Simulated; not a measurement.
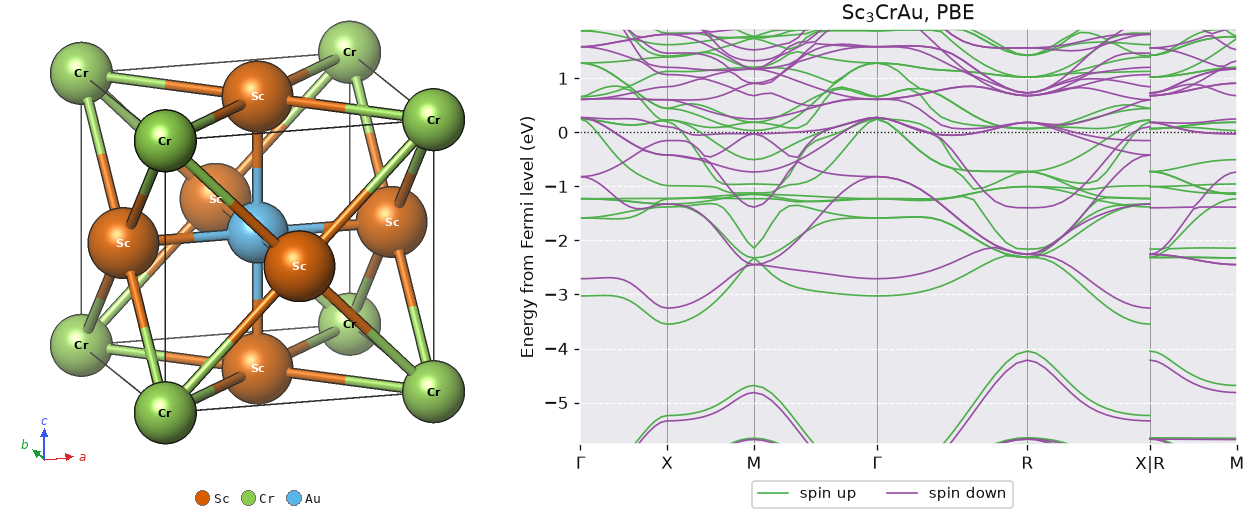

Band structure of Sc3CrAu, space group Pm-3m, 5 atoms in the cell, beside the structure. DFT PBE, scalar-relativistic, plane waves, PAW, spin-polarised, 8×8×8 k mesh. Energies are counted from the Fermi level.

A metal: 3 spin-up and 3 spin-down bands cross the Fermi level along this path. At Γ the nearest levels lie 0.82 eV below and 0.25 eV above the Fermi level.

The structure is an invented one, so it need not be a known or stable phase. Spin-orbit coupling is left out, which matters for Au.

Run time: the run behind this (5 atoms in its input, 3 SCF iterations) took 94 s on one thread of Arm Neoverse V2, with a peak memory of 0.72 GiB. The host was shared, and the program was a development build.
